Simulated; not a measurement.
# One crystal, many levels of theory: HgS (Cinnabar), part 2 of 2

What gap does each level of theory give for HgS (Cinnabar), and in what time?

Density functionals, hybrids and G0W0, plane waves, PAW. Known limits of the many-body steps: finite bands, screening cutoff and k mesh; no spin-orbit coupling in G0W0; d shells not analysed.

So far. Step 6 (HSE06 on the 6×6×2 mesh): Over mesh and listed points the gap is 2.275 eV, from k = (0.000, 0.000, 0.300) to k = Γ. The least direct gap found is 2.305 eV, at k = Γ. On the 6×6×2 mesh alone the same run gives 2.305 eV, so that mesh misses an edge of HSE06: 2.305 − 2.275 = +0.030 eV. HSE06 against PBE: 2.275 − 1.414 = +0.861 eV. The runs also differ in mesh (6×6×4 and 6×6×2), so how much of this comes from the functional alone is not known.

In doubt: masses and optical values from hybrid runs of this build are listed as unsure (steps 10, 11), which bears on the screening that GW takes from such a start.

### Step 8. DDH-PBE0 on the 6×6×2 mesh

The input asks for a share of exact exchange of one over the crystal's ε∞, which the program works out first.

This step: DFT, dielectric-dependent PBE0 (fraction 1/eps_inf of PBE), plane waves, PAW.

File input.yaml:

```yaml
crystal:
  lattice:
    - [4.145, 0.0, 0.0]
    - [-2.0725, 3.5896752987, 0.0]
    - [0.0, 0.0, 9.496]
  atoms:
    - { symbol: Hg, position: [0.7198, 0.0, 0.6666666667] }
    - { symbol: Hg, position: [0.0, 0.7198, 0.3333333333] }
    - { symbol: Hg, position: [0.2802, 0.2802, 0.0] }
    - { symbol: S, position: [0.4889, 0.0, 0.1666666667] }
    - { symbol: S, position: [0.0, 0.4889, 0.8333333333] }
    - { symbol: S, position: [0.5111, 0.5111, 0.5] }
  host: atoms
kpoints:
  mp_grid: { grid: [6, 6, 2] }
  band_path:
    path:
      - [0.0, 0.0, 0.0]
      - [0.5, 0.0, 0.0]
      - [0.33333333, 0.33333333, 0.0]
      - [0.0, 0.0, 0.5]
      - [0.5, 0.0, 0.5]
      - [0.33333333, 0.33333333, 0.5]
      - [0.0, 0.0, 0.3]
    npoints: 1
hamiltonian:
  xc:
    exchange: pbe
    correlation: pbe
    exx: { coeff: inverse_dielectric }
scf:
  occupations: { method: fixed }
  n_extra_bands: 6
output:
  eigenvalues: true
  write_density: true
  write_potential: true
  elf: true
  volumetric_format: npy
```

Launch:

```sh
> dft run input.yaml --threads 3 --pin off --max-ram 92160MiB --backend cuda --events-out ev --progress --plain --runs-dir out --devices 1 --max-vram 13GiB  # rebuilt from the run's record
```

Numbers of over 12 decimals in the logs are rounded to 6 here.

What it wrote:

```text
[...]
the fraction of exact exchange is that of a crystal of Hg3S3
GPUs: using 1 of 1 available (devices: 1).
[...]
a weight of exact exchange comes from the crystal, and the text's number only plans the run
Solving k-mesh 6×6×4 for the fraction of exact exchange
[...]
Fermi energy:    8.424959 eV
[...]
--- Band table (eV; the first three rows and the last of 14) ---
  k-point 0: bands = [... 35 lower, 7.1494, 8.0715, 8.4250, 8.4250, 10.5737, 12.6027, 12.6027, 14.2923, ... 2 higher]
  k-point 1: bands = [... 35 lower, 7.1364, 8.3551, 8.4210, 8.4210, 11.5888, 11.5888, 12.2023, 14.2452, ... 2 higher]
  k-point 2: bands = [... 35 lower, 7.3429, 7.6359, 8.0406, 8.3167, 11.1531, 12.8653, 13.1606, 13.5670, ... 2 higher]
  k-point 13: bands = [... 35 lower, 6.3612, 6.3980, 6.3980, 7.8830, 12.0077, 12.7333, 12.7333, 14.2142, ... 2 higher]
[key lines of the parts left out:]
Free energy (F): -44148.879374 eV
```

The job ended after 82 s (1 × NVIDIA H100 80GB HBM3 (shared by 6 runs) with 3 threads of AMD EPYC 7R13 (Zen 3), shared host; peak memory 2.6 GiB; 2.9 min of CPU time).

Numbers from this step:

* gap: 2.116 eV
* valence top at: k = (0.000, 0.000, 0.300)
* conduction bottom at: Γ
* least direct gap: 2.149 eV
* exact-exchange fraction: 0.1192

Over mesh and listed points the gap is 2.116 eV, from k = (0.000, 0.000, 0.300) to k = Γ. The least direct gap found is 2.149 eV, at k = Γ. On the 6×6×2 mesh alone the same run gives 2.149 eV, so that mesh misses an edge of DDH-PBE0: 2.149 − 2.116 = +0.033 eV. DDH-PBE0 against PBE0: 2.116 − 2.938 = −0.822 eV, with the same mesh, files and cutoff, and both edges at the same k points.

### Step 9. G0W0@PBE, 6×6×2 mesh, 907 empty bands, screening to 200 eV

G0W0 replaces the xc potential by a self-energy built once from the orbitals of the start. Levels are corrected in the window of bands that the input names, at points of the mesh.

This step: G0W0 on PBE, plane waves, PAW.

File input.yaml:

```yaml
crystal:
  lattice:
    - [4.145, 0.0, 0.0]
    - [-2.0725, 3.5896752987, 0.0]
    - [0.0, 0.0, 9.496]
  atoms:
    - { symbol: Hg, position: [0.7198, 0.0, 0.6666666667] }
    - { symbol: Hg, position: [0.0, 0.7198, 0.3333333333] }
    - { symbol: Hg, position: [0.2802, 0.2802, 0.0] }
    - { symbol: S, position: [0.4889, 0.0, 0.1666666667] }
    - { symbol: S, position: [0.0, 0.4889, 0.8333333333] }
    - { symbol: S, position: [0.5111, 0.5111, 0.5] }
kpoints:
  mp_grid: { grid: [6, 6, 2] }
hamiltonian:
  xc: pbe
scf:
  occupations: { method: fixed }
gw:
  n_empty_bands: 907
  ecut_chi: 200.0
  qp_bands: [v2, c2]
  qp_kpoints: band_edges
  screening: { model: contour_deformation }
```

What it wrote:

```text
GPUs: using 1 of 1 available (devices: 1).
[...]
GPU FFT provider: cuFFT
GPU libraries: cuBLAS 13.8.2, cuFFT 12.4.0, cuSOLVER 12.3.4
Crystal: 6 atoms, lattice volume = 141.293 Å³
Basis set: ecut = 420 eV, 2683 PW (Γ)
Bands: 47, of which v1, the nominal top of the filled ones, is band 39 counted from 1 (38 counted from 0)
Symmetry: 6 space group operations
[...]
k-points: 14 of 72 (time reversal used)
[...]
1    41     11.2644   -13.4965    -3.6903   -17.3633  0.7701    11.4413    11.4409  root
[...]
12    38      8.1071   -20.1181     2.1634   -17.2394  0.7434     7.3811     7.3918  root
    12    39      8.1071   -20.1181     2.1634   -17.2394  0.7434     7.3811     7.3918  root
    12    40     11.3863   -10.5170    -3.9477   -14.6247  0.7851    11.5466    11.5463  root
    12    41     11.7091   -10.4553    -4.0236   -14.6674  0.7756    11.8982    11.8976  root
[key lines of the parts left out:]
SCF converged after 6 iterations
Free energy (F): -44147.268770 eV
Fermi energy:    8.896247 eV
```

Run time: 2.7 min. Hardware: 1 × NVIDIA H100 80GB HBM3 (shared by 6 runs) with 3 threads; peak memory 3.5 GiB; 4.4 min of CPU time.

This step gave:

```
bands summed                                    : 946
RPA ε∞ on this mesh (eigenvalues)               : 7.292, 7.292, 9.527
plane waves in the screening matrix             : 897
G0W0 gap over the corrected points              : 2.235 eV
k of the valence top                            : 0, 0, 0
k of the conduction bottom                      : 0, 0, 0
starting gap on the mesh                        : 1.448 eV
Z at the valence top                            : 0.7445
Z at the conduction bottom                      : 0.7736
least direct G0W0 gap over the corrected points : 2.235 eV
```

Over 13 of 14 irreducible mesh points the G0W0 gap is 2.235 eV, direct, at k = Γ. The PBE gap of this run on the mesh is 1.448 eV. The two states that bound the G0W0 gap lie that far apart at the start, so the correction of the gap is 2.235 − 1.448 = +0.787 eV.

### Step 10. G0W0@HSE06, 6×6×2 mesh, 421 empty bands, screening to 120 eV

This step: G0W0 on HSE06, plane waves, PAW.

input.yaml: that of step 9 with these lines changed.

```diff
@@ -15,3 +15,3 @@
 hamiltonian:
-  xc: pbe
+  xc: hse06
 scf:
@@ -19,4 +19,4 @@
 gw:
-  n_empty_bands: 907
-  ecut_chi: 200.0
+  n_empty_bands: 421
+  ecut_chi: 120
   qp_bands: [v2, c2]
```

What it wrote:

```text
GPUs: using 1 of 1 available (devices: 1).
[...]
GPU FFT provider: cuFFT
GPU libraries: cuBLAS 13.8.2, cuFFT 12.4.0, cuSOLVER 12.3.4
Crystal: 6 atoms, lattice volume = 141.293 Å³
Basis set: ecut = 420 eV, 2683 PW (Γ)
Bands: 47, of which v1, the nominal top of the filled ones, is band 39 counted from 1 (38 counted from 0)
Symmetry: 6 space group operations
[...]
k-points: 14 of 72 (time reversal used)
[...]
1    40     11.6284   -12.8394    -3.5115   -16.5764  0.8021    11.8543    11.8538  root
     1    41     11.6284   -12.8394    -3.5115   -16.5764  0.8021    11.8543    11.8538  root
[...]
12    38      7.4368   -20.0445     2.1160   -17.7920  0.7775     7.3001     7.3004  root
    12    39      7.4368   -20.0445     2.1160   -17.7920  0.7775     7.3001     7.3004  root
    12    40     11.7841    -9.9237    -3.7486   -13.8261  0.8141    11.9381    11.9378  root
    12    41     12.1202    -9.8879    -3.7865   -13.8483  0.8070    12.2944    12.2940  root
[key lines of the parts left out:]
Free energy (F): -44158.940278 eV
Fermi energy:    8.254464 eV
```

Elapsed: 80 s, on 1 × NVIDIA H100 80GB HBM3 (shared by 6 runs) with 3 threads; peak memory 2.3 GiB.

This step gave:

| Item | Value |
| --- | --- |
| bands summed | 460 |
| RPA ε∞ on this mesh (eigenvalues) | 5.618, 5.618, 6.909 |
| plane waves in the screening matrix | 425 |
| G0W0 gap over the corrected points | 2.670 eV |
| k of the valence top | 0, 0, 0 |
| k of the conduction bottom | 0, 0, 0 |
| starting gap on the mesh | 2.305 eV |
| Z at the valence top | 0.7782 |
| Z at the conduction bottom | 0.8067 |
| least direct G0W0 gap over the corrected points | 2.670 eV |

Over 13 of 14 irreducible mesh points the G0W0 gap is 2.670 eV, direct, at k = Γ. The HSE06 gap of this run on the mesh is 2.305 eV. The two states that bound the G0W0 gap lie that far apart at the start, so the correction of the gap is 2.670 − 2.305 = +0.365 eV. G0W0@HSE06 against G0W0@PBE with 460 bands (a further run, in the table below): 2.670 − 2.225 = +0.445 eV, with the same mesh, files and cutoffs, and both edges at the same k points.

### Step 11. G0W0@PBE0, 6×6×2 mesh, 421 empty bands, screening to 120 eV

This step: G0W0 on PBE0, plane waves, PAW.

input.yaml: that of step 10 with these lines changed.

```diff
@@ -15,3 +15,3 @@
 hamiltonian:
-  xc: hse06
+  xc: pbe0
 scf:
```

What it wrote:

```text
GPUs: using 1 of 1 available (devices: 1).
[...]
GPU FFT provider: cuFFT
GPU libraries: cuBLAS 13.8.2, cuFFT 12.4.0, cuSOLVER 12.3.4
Crystal: 6 atoms, lattice volume = 141.293 Å³
Basis set: ecut = 420 eV, 2683 PW (Γ)
Bands: 47, of which v1, the nominal top of the filled ones, is band 39 counted from 1 (38 counted from 0)
Symmetry: 6 space group operations
[...]
k-points: 14 of 72 (time reversal used)
[...]
1    40     11.9629   -12.8033    -3.4359   -16.2222  0.8152    11.9460    11.9460  root
     1    41     11.9629   -12.8033    -3.4359   -16.2222  0.8152    11.9460    11.9460  root
[...]
12    38      7.0738   -20.0672     2.0153   -18.1693  0.7928     7.1910     7.1912  root
    12    39      7.0738   -20.0672     2.0153   -18.1693  0.7928     7.1910     7.1912  root
    12    40     12.1216    -9.8695    -3.6658   -13.4433  0.8265    12.0297    12.0296  root
    12    41     12.4701    -9.8339    -3.6962   -13.4518  0.8201    12.3919    12.3918  root
[key lines of the parts left out:]
Free energy (F): -44150.790226 eV
Fermi energy:    7.891524 eV
```

It took 79 s on 1 × NVIDIA H100 80GB HBM3 (shared by 6 runs) with 3 threads; peak memory 2.3 GiB.

This step gave:

```yaml
bands_summed: 460
rpa_eps_infinity_on_this_mesh_eigenvalues: 5.104, 5.104, 6.153
plane_waves_in_the_screening_matrix: 425
g0w0_gap_over_the_corrected_points: 2.846 eV
k_of_the_valence_top: 0, 0, 0
k_of_the_conduction_bottom: 0, 0, 0
starting_gap_on_the_mesh: 2.970 eV
z_at_the_valence_top: 0.7929
z_at_the_conduction_bottom: 0.8197
least_direct_g0w0_gap_over_the_corrected_points: 2.846 eV
```

Over 13 of 14 irreducible mesh points the G0W0 gap is 2.846 eV, direct, at k = Γ. The PBE0 gap of this run on the mesh is 2.970 eV. The two states that bound the G0W0 gap lie that far apart at the start, so the correction of the gap is 2.846 − 2.970 = −0.124 eV. G0W0@PBE0 against G0W0@HSE06 with 460 bands: 2.846 − 2.670 = +0.176 eV, with the same mesh, files and cutoffs, and both edges at the same k points. The program's warnings for this run: coarse exchange mesh.

### Step 12. Gap and time by level

Each gap is the least one over the points named; times are wall times on shared hosts, not benchmarks. A G0W0 time includes the run's own self-consistent start. Runs with listed points see these and the mesh alone, so an edge that moves elsewhere is missed. Rows marked * are further runs, not shown as steps, whose inputs differ from the G0W0 step on the same start in the columns given; solver thresholds can differ too.

| level | mesh | files, cutoff | bands summed, screening | points | gap (eV) | valence top | conduction bottom | least direct gap (eV) | time |
| --- | --- | --- | --- | --- | --- | --- | --- | --- | --- |
| LDA | 6×6×4 | soft_2 PAW, 420 eV | - | mesh and listed points | 1.286 | (0.000, 0.000, 0.300) | Γ | 1.320 | 4.2 s |
| PBEsol | 6×6×4 | soft_2 PAW, 420 eV | - | mesh and listed points | 1.347 | (0.000, 0.000, 0.300) | Γ | 1.382 | 4.7 s |
| PBE | 6×6×4 | soft_2 PAW, 420 eV | - | mesh and path | 1.414 | (0.000, 0.000, 0.300) | Γ | 1.448 | 6.9 s |
| PBE+SOC | 6×6×4 | soft_2 PAW, 420 eV | - | mesh and listed points | 1.404 | (0.000, 0.000, 0.300) | Γ | 1.447 | 11 s |
| HSE06 | 6×6×2 | soft_2 PAW, 420 eV | - | mesh and listed points | 2.275 | (0.000, 0.000, 0.300) | Γ | 2.305 | 33 s |
| PBE0 | 6×6×2 | soft_2 PAW, 420 eV | - | mesh and listed points | 2.938 | (0.000, 0.000, 0.300) | Γ | 2.970 | 25 s |
| DDH-PBE0 | 6×6×2 | soft_2 PAW, 420 eV | - | mesh and listed points | 2.116 | (0.000, 0.000, 0.300) | Γ | 2.149 | 82 s |
| G0W0@PBE* | 6×6×2 | soft_2 PAW, 420 eV | 188, 60 eV | 13 of 14 irreducible mesh points | 2.199 | Γ | Γ | 2.199 | 20 s |
| G0W0@PBE* | 6×6×2 | soft_2 PAW, 420 eV | 460, 120 eV | 13 of 14 irreducible mesh points | 2.225 | Γ | Γ | 2.225 | 41 s |
| G0W0@PBE | 6×6×2 | soft_2 PAW, 420 eV | 946, 200 eV | 13 of 14 irreducible mesh points | 2.235 | Γ | Γ | 2.235 | 2.7 min |
| G0W0@HSE06 | 6×6×2 | soft_2 PAW, 420 eV | 460, 120 eV | 13 of 14 irreducible mesh points | 2.670 | Γ | Γ | 2.670 | 80 s |
| G0W0@PBE0 | 6×6×2 | soft_2 PAW, 420 eV | 460, 120 eV | 13 of 14 irreducible mesh points | 2.846 | Γ | Γ | 2.846 | 79 s |

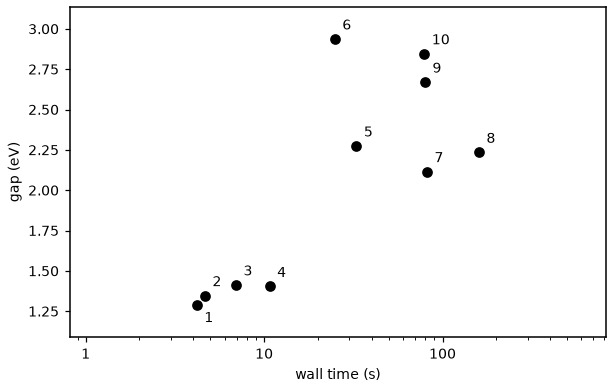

Gap against wall time for the runs shown as steps. Points are numbered: 1 LDA; 2 PBEsol; 3 PBE; 4 PBE+SOC; 5 HSE06; 6 PBE0; 7 DDH-PBE0; 8 G0W0@PBE (946 bands, 6×6×2); 9 G0W0@HSE06; 10 G0W0@PBE0.

### Step 13. Results

```json
{"LDA, over mesh and listed points": "1.286 eV", "PBEsol, over mesh and listed points": "1.347 eV", "PBE, over mesh and path": "1.414 eV", "PBE+SOC, over mesh and listed points": "1.404 eV", "HSE06, over mesh and listed points": "2.275 eV", "PBE0, over mesh and listed points": "2.938 eV", "DDH-PBE0, over mesh and listed points": "2.116 eV", "G0W0@PBE (946 bands, 6×6×2), over 13 of 14 irreducible mesh points": "2.235 eV", "G0W0@HSE06, over 13 of 14 irreducible mesh points": "2.670 eV", "G0W0@PBE0, over 13 of 14 irreducible mesh points": "2.846 eV", "known limits": "finite bands, screening cutoff and k mesh; no spin-orbit coupling in G0W0; d shells not analysed"}
```

In words: The rows run from 1.286 eV (LDA) to 2.938 eV (PBE0). They differ in mesh, bands and screening cutoff of G0W0 and the points over which the gap was sought as well as in level, so only pairs that share these are like for like. PBEsol against LDA: 1.347 − 1.286 = +0.061 eV, with the same mesh, files and cutoff, and both edges at the same k points. PBE against PBEsol: 1.414 − 1.347 = +0.067 eV, with the same mesh, files and cutoff, and both edges at the same k points. PBE+SOC against PBE: 1.404 − 1.414 = −0.010 eV, with the same mesh, set of files (read in its fully relativistic form for the spin-orbit run) and cutoff, and both edges at the same k points. The spin-orbit run sees mesh and listed points alone, so its gap is an upper bound: the coupling can move an edge off these points, the more so as this crystal has no centre of inversion, and the change over the zone, its sign included where it is small, is not known. PBE0 against HSE06: 2.938 − 2.275 = +0.663 eV, with the same mesh, files and cutoff, and both edges at the same k points. DDH-PBE0 against PBE0: 2.116 − 2.938 = −0.822 eV, with the same mesh, files and cutoff, and both edges at the same k points. G0W0@HSE06 against G0W0@PBE with 460 bands: 2.670 − 2.225 = +0.445 eV, with the same mesh, files and cutoffs, and both edges at the same k points. G0W0@PBE0 against G0W0@HSE06 with 460 bands: 2.846 − 2.670 = +0.176 eV, with the same mesh, files and cutoffs, and both edges at the same k points. The dielectric-dependent hybrid took 0.119 of exact exchange, against 0.25 in PBE0. G0W0@PBE (946 bands, 6×6×2) moves the gap of its own start on the mesh by 2.235 − 1.448 = +0.787 eV, between the same two levels. Over mesh and path, PBE puts the valence top at k = (0.000, 0.000, 0.300), where no G0W0 correction was computed. The G0W0 gap over the whole zone is therefore not known from this run; at its settings it can only be equal to or under the 2.235 eV found, and no correction is carried over from another point. For the start itself the gap is 1.414 eV over mesh and path and 1.448 eV on the mesh of the G0W0 run, in runs that differ in mesh (6×6×4 and 6×6×2). G0W0@HSE06 moves the gap of its own start on the mesh by 2.670 − 2.305 = +0.365 eV, between the same two levels. Over mesh and listed points, HSE06 puts the valence top at k = (0.000, 0.000, 0.300), where no G0W0 correction was computed. The G0W0 gap over the whole zone is therefore not known from this run; at its settings it can only be equal to or under the 2.670 eV found, and no correction is carried over from another point. For the start itself the gap is 2.275 eV over mesh and listed points and 2.305 eV on the mesh of the G0W0 run. G0W0@PBE0 moves the gap of its own start on the mesh by 2.846 − 2.970 = −0.124 eV, between the same two levels. Over mesh and listed points, PBE0 puts the valence top at k = (0.000, 0.000, 0.300), where no G0W0 correction was computed. The G0W0 gap over the whole zone is therefore not known from this run; at its settings it can only be equal to or under the 2.846 eV found, and no correction is carried over from another point. For the start itself the gap is 2.938 eV over mesh and listed points and 2.970 eV on the mesh of the G0W0 run. What spin-orbit coupling does to the G0W0 levels was not computed, so no sum with the G0W0 gap is formed. For G0W0@PBE: from 188 bands and 60 eV to 946 bands and 200 eV the gap moves by 2.235 − 2.199 = +0.036 eV (rung by rung 2.199, 2.225, 2.235 eV); bands and screening cutoff rise together, so their parts are not told apart. A line in one over the bands through the two highest rungs gives 2.235 + (2.235 − 2.225) × 460 / (946 − 460) = 2.244 eV, and through the pair below 2.225 + (2.225 − 2.199) × 188 / (460 − 188) = 2.243 eV. The two agree within 0.03 eV and the same two states bound the gap in each rung, so 2.244 eV is taken as an estimate of the limit on this mesh. The other G0W0 rows are shown at one basis each (460 bands), so their distance from the limit is not known here. For G0W0@PBE0: the program's warnings for this run: coarse exchange mesh. The G0W0 runs are scalar-relativistic. One-shot GW is known to converge slowly in bands for compounds with shallow d shells. The cell holds Hg; the filling of the d shell and its place against the gap were not analysed here. No pair of G0W0 runs that differ in the mesh alone is shown (6×6×2 is a supercell whose nearest images lie 19 Å apart), so the error from the mesh is not known here. G0W0@PBE runs of this series with other atomic data on the same mesh, not shown as steps, give 2.218 eV (hard PAW, 690 eV, 460 bands, screening to 120 eV; the table's row with the same empty bands and screening cutoff has 2.225 eV); where bands and cutoffs differ too, the part of the files is not isolated.

[Paths, hosts, dates, memory and timing lines, banners, echoed tables and standing remarks are left out of the program output.]

[Logs are printed without paths, hosts, clocks, repeated set-up lines and the standing remarks that a program may print on its own settings, such as how far it seeks lower states.]

[Runs of the session that timed out or met a known fault of the program may be left out.]

[Cells called generated may have been cut or substituted from an entry of the Crystallography Open Database or the Materials Project.]

[Hosts, paths, dates, database ids (printed as entryN), source tags and the programs' standing remarks are cut or masked in the printed files.]

[Where an RPA ε∞ is given, it is that of the G0W0 mesh and is not shown converged in it. Names of k-points follow the symmetry that the program found, which can be lower than the space group named. Band edges on a path are those of the sampled points; other points can move an edge, and change direct to indirect where valleys lie close.]

[Hybrid gaps are those of their k-mesh and are not shown converged in it.]
